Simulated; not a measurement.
# Co(OMe)2 (C₂H₆CoO₂) (quartet): reading failed and doubtful runs

Aim: try 2 inputs for Co(OMe)2 (C₂H₆CoO₂) (quartet) as typed, read how each ends, and find what has to change.

Computed with an electronic-structure code, Gaussian basis. Level: the settings change from run to run.

### 1 The molecule

The geometry comes from an earlier relaxation with r2SCAN-D4/def2-SVP; it is a stationary point, not always the lowest conformer.

11 atoms, charge 0, spin multiplicity 4.

Atoms are counted from 1 here; the program's logs count them from 0.

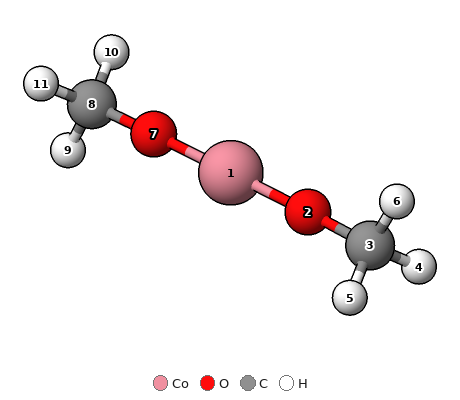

The geometry (cobalt pink, oxygen red, carbon grey, hydrogen white); atoms are numbered from 1 in the order of the file.

### 2 Attempt 1

in.yaml reads:

```yaml
crystal:
  periodic: [false, false, false]
  atoms:
    - {symbol: Co, position_ang: [0.048685, -0.006627, -0.005915]}
    - {symbol: O, position_ang: [0.114162, -1.110073, 1.815388]}
    - {symbol: C, position_ang: [0.124325, -1.991377, 3.290484]}
    - {symbol: H, position_ang: [-0.939021, -2.877589, 3.361058]}
    - {symbol: H, position_ang: [0.033236, -1.148671, 4.387143]}
    - {symbol: H, position_ang: [1.288632, -2.729960, 3.431882]}
    - {symbol: O, position_ang: [-0.032227, 1.099482, -1.824966]}
    - {symbol: C, position_ang: [-0.136501, 1.992963, -3.289047]}
    - {symbol: H, position_ang: [-1.331131, 2.690363, -3.375930]}
    - {symbol: H, position_ang: [-0.060606, 1.163489, -4.396881]}
    - {symbol: H, position_ang: [0.890447, 2.917987, -3.393227]}
basis:
  gaussian: {orbitals: def2-mTZVPP, fitting: {mean_field: cc-pVTZ-jkfit}, nuclear_model: gaussian}
magnetization: {spin_polarized: true, initial_magnetization: 3}
hamiltonian: {xc: {name: HF}}
correlation: {method: rpa}
scf: {omitted_lower_state_checks: [starts]}
```

Run with:

```
$ dft run in.yaml --threads 4 --pin off --events-out ev --progress --plain --max-ram 8704MiB
```

Standard output:

```text
Functional definition: HF
  name "HF"
  cite "Fock, Z. Phys. 61, 126 (1930) doi:10.1007/BF01340294"
  parent pbe
  exchange = exact_x
  correlation = 0
these checks for a lower state are left out or cut short: starts
Error: <dir> the basis set cc-pVTZ-JKFIT has no functions for Co
```

It took 0.1 s on 4 threads of AMD EPYC 9R14, shared host.

What is wrong: Refused before any calculation. The fitting set named has no entry for an element of this molecule. Cure: leave the fitting key out, or name a set that covers all elements and suits the basis. Its coordinates are also moved off the relaxed structure.

### 3 Attempt 2

in.yaml reads:

```yaml
crystal:
  periodic: [false, false, false]
  atoms:
    - {symbol: Co, position_ang: [0.038948, -0.005302, -0.004732]}
    - {symbol: O, position_ang: [0.091329, -0.888058, 1.452310]}
    - {symbol: C, position_ang: [0.099460, -1.593102, 2.632387]}
    - {symbol: H, position_ang: [-0.751217, -2.302071, 2.688846]}
    - {symbol: H, position_ang: [0.026589, -0.918937, 3.509715]}
    - {symbol: H, position_ang: [1.030905, -2.183968, 2.745506]}
    - {symbol: O, position_ang: [-0.025781, 0.879586, -1.459973]}
    - {symbol: C, position_ang: [-0.109201, 1.594371, -2.631238]}
    - {symbol: H, position_ang: [-1.064904, 2.152291, -2.700744]}
    - {symbol: H, position_ang: [-0.048485, 0.930791, -3.517505]}
    - {symbol: H, position_ang: [0.712357, 2.334390, -2.714581]}
basis:
  gaussian: {orbitals: cc-pVDZ}
magnetization: {spin_polarized: true, initial_magnetization: 3}
hamiltonian: {xc: {name: HF}}
correlation: {method: mp2, frozen_orbitals: {Co: 0}}
scf: {omitted_lower_state_checks: [starts]}
```

Launched as before.

Standard output:

```text
Functional definition: HF
  name "HF"
  cite "Fock, Z. Phys. 61, 126 (1930) doi:10.1007/BF01340294"
  parent pbe
  exchange = exact_x
  correlation = 0
these checks for a lower state are left out or cut short: starts
Error: "frozen_orbitals" has no count for O
```

It took 0.15 s on 4 threads of AMD EPYC 9R14, shared host.

Diagnosis: The program refused the input. Frozen orbitals are typed for one element alone, and the program wants a count for each. Cure: leave frozen_orbitals out, or give every element a count that its core really has.

### 4 Summary

```tsv
attempt	level	ended	cause	time
1	RPA/def2-mTZVPP	refused	the fitting set named has no entry for an element of this molecule	0.1 s
2	MP2/cc-pVDZ	refused	frozen orbitals are typed for one element alone, and the program wants a count for each	0.15 s
```

2 refused. A refusal costs next to no computing time.
